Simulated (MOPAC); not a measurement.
# C5H7N (2-methyl-1H-pyrrole): AM1

We compute a structure relaxation of C5H7N (2-methyl-1H-pyrrole). 

The results are computed with MOPAC 23.2.5.

4 further runs of the same task are left out: 4 set aside as unsound or not needed.

**The experiment to reproduce.**

CRC Handbook of Chemistry and Physics quotes, for the gas at 298.15 K: heat of formation 17.7 kcal/mol.

How close the calculation comes is told below.

### Step 1. Starting point

C5H7N: 13 atoms, total charge 0, spin state singlet. As SMILES, `Cc1ccc[nH]1`. All atoms were displaced at random from a relaxed shape. The run starts from this shape.

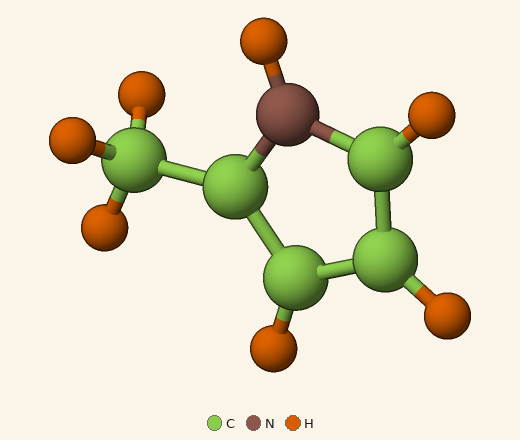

Viewed from a chosen angle; carbon green, nitrogen brown, hydrogen orange.

### Step 2. A geometry optimisation at AM1

calc.mop reads:

```
AM1 GNORM=0.01 GRADIENTS CYCLES=300 PRECISE DISP AUX(PRECISION=6) THREADS=1
AM1 optimise

C     -0.357096    -0.735009     1.739467
C     -0.026871    -0.208295     0.394678
C      0.941145    -0.580036    -0.527131
C      0.802451     0.262792    -1.648394
C     -0.245122     1.089222    -1.420789
N     -0.742884     0.826865    -0.161780
H      0.332856    -1.539057     2.008060
H     -1.366271    -1.141405     1.787926
H     -0.256919     0.015480     2.519883
H      1.670245    -1.345420    -0.357496
H      1.415130     0.222827    -2.537286
H     -0.666124     1.881869    -2.013608
H     -1.522670     1.272368     0.264495
```

The run is started by

```console
$ mopac calc.mop
```

calc.out:

```text
MOPAC v23.2.5
AM1 CALCULATION RESULTS
[...]
 *  GNORM      - EXIT WHEN GRADIENT NORM DROPS BELOW 0.010
[...]
           Empirical Formula: C5 H7 N  =    13 atoms
      MOLECULAR POINT GROUP   :   Cs
[...]
 CYCLE:     1 TIME:   0.005 TIME LEFT:  2.00D  GRAD.:   139.607 HEAT:  36.97821
[...]
 CYCLE:    41 TIME:   0.003 TIME LEFT:  2.00D  GRAD.:     0.006 HEAT:  31.52059
[...]
     SCF FIELD WAS ACHIEVED
[...]
                              SUM =         31.52059 KCAL/MOL = FINAL HEAT OF FORMATION
          TOTAL ENERGY            =       -942.66294 EV
          ELECTRONIC ENERGY       =      -3652.17811 EV
          CORE-CORE REPULSION     =       2709.51517 EV
          COSMO AREA              =        124.58 SQUARE ANGSTROMS
          COSMO VOLUME            =        112.13 CUBIC ANGSTROMS
          GRADIENT NORM           =          0.00573          =       0.00159 PER ATOM
          IONIZATION POTENTIAL    =          8.426356 EV
          HOMO LUMO ENERGIES (EV) =         -8.426  1.317
          NO. OF FILLED LEVELS    =         16
          MOLECULAR WEIGHT        =         81.1170         POINT GROUP:  Cs
[...]
              NET ATOMIC CHARGES AND DIPOLE CONTRIBUTIONS
  ATOM NO.   TYPE          CHARGE      No. of ELECS.   s-Pop       p-Pop
    1          C          -0.153588        4.1536     1.20717     2.94641
    2          C          -0.093559        4.0936     1.21442     2.87914
    3          C          -0.191476        4.1915     1.22290     2.96857
    4          C          -0.196025        4.1960     1.22319     2.97284
    5          C          -0.141519        4.1415     1.23710     2.90442
    6          N          -0.177423        5.1774     1.43990     3.73752
    7          H           0.094896        0.9051     0.90510
    8          H           0.079429        0.9206     0.92057
    9          H           0.079431        0.9206     0.92057
   10          H           0.148855        0.8511     0.85115
   11          H           0.149414        0.8506     0.85059
   12          H           0.161536        0.8385     0.83846
[...]
 DIPOLE           X         Y         Z       TOTAL
 POINT-CHG.    -1.035     0.473     0.827     1.407
 HYBRID        -0.443     0.315     0.173     0.570
 SUM           -1.479     0.788     1.000     1.951
[...]
 * JOB ENDED NORMALLY *
[...]
```

Wall time 0.2 s (1 thread of Arm Neoverse N1, shared host).

Step by step:

| step | energy from the first frame kept (eV) | largest force (eV/Å) |
| --- | --- | --- |
| 0 | 0.0000 | 3.1812 |
| 2 | -0.2006 | 1.3310 |
| 4 | -0.2284 | 0.4941 |
| 6 | -0.2317 | 0.2312 |
| 8 | -0.2336 | 0.1086 |
| 10 | -0.2340 | 0.1804 |
| 12 | -0.2352 | 0.0423 |
| 14 | -0.2362 | 0.1073 |
| 16 | -0.2364 | 0.0725 |
| 18 | -0.2365 | 0.0536 |
| 20 | -0.2366 | 0.0113 |
| 22 | -0.2366 | 0.0053 |
| 24 | -0.2366 | 0.0048 |
| 26 | -0.2367 | 0.0044 |
| 28 | -0.2367 | 0.0027 |
| 30 | -0.2367 | 0.0016 |
| 32 | -0.2367 | 0.0012 |
| 34 | -0.2367 | 0.0009 |
| 36 | -0.2367 | 0.0006 |
| 38 | -0.2367 | 0.0003 |
| 40 | -0.2367 | 0.0001 |

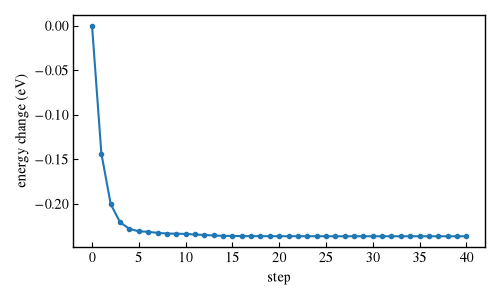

Energy along the run.

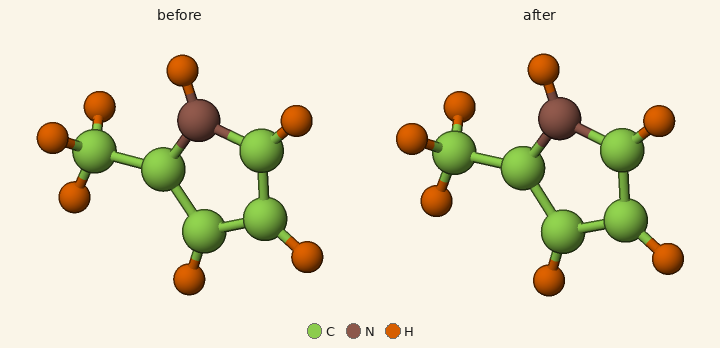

Before and after, at one scale.

After the run. Bond lengths: C1–C2 1.472 Å, C2–C3 1.406 Å, C3–C4 1.433 Å, C4–C5 1.402 Å, C2–N6 1.399 Å, C5–N6 1.390 Å, C1–H7 1.118 Å, C1–H8 1.119 Å, C1–H9 1.119 Å, C3–H10 1.085 Å, C4–H11 1.085 Å, C5–H12 1.089 Å, N6–H13 0.984 Å. Some angles: C1–C2–C3 128.4°, C1–C2–N6 123.7°, C3–C2–N6 107.9°, C2–C3–C4 107.4°, C3–C4–C5 107.2°, C4–C5–N6 108.5°, C2–N6–C5 108.9°, C2–C1–H7 109.3°, C2–C1–H8 111.1°, C2–C1–H9 111.1°.

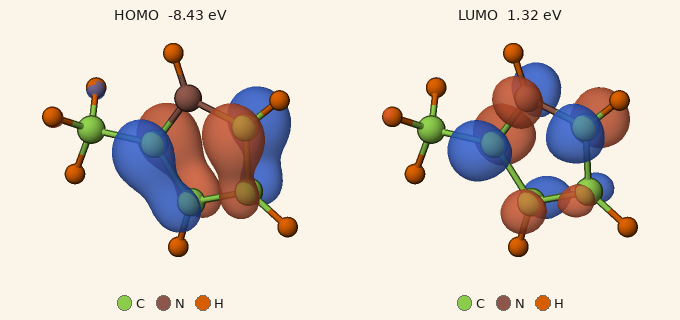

Frontier orbitals of this run, surfaces at ±0.2 Å^-3/2.

### Step 3. Outcome

Level: AM1.

| quantity | value |
| --- | --- |
| total energy at the end | -34.64222 Eh |
| dipole moment | 1.95 D |
| HOMO energy | -8.43 eV |
| LUMO energy | 1.32 eV |
| HOMO–LUMO gap | 9.74 eV |
| heat of formation | 31.5 kcal/mol |

**Reading.** At the final geometry: Bond lengths: C1–C2 1.472 Å, C2–C3 1.406 Å, C3–C4 1.433 Å, C4–C5 1.402 Å, C2–N6 1.399 Å, C5–N6 1.390 Å, C1–H7 1.118 Å, C1–H8 1.119 Å, C1–H9 1.119 Å, C3–H10 1.085 Å, C4–H11 1.085 Å, C5–H12 1.089 Å, N6–H13 0.984 Å. Some angles: C1–C2–C3 128.4°, C1–C2–N6 123.7°, C3–C2–N6 107.9°, C2–C3–C4 107.4°, C3–C4–C5 107.2°, C4–C5–N6 108.5°, C2–N6–C5 108.9°, C2–C1–H7 109.3°, C2–C1–H8 111.1°, C2–C1–H9 111.1°. The optimisation took 40 steps and changed the energy by -0.237 eV. The measured heat of formation at 298 K is 17.7 kcal/mol (CRC Handbook of Chemistry and Physics); the method is off by +13.8 kcal/mol.
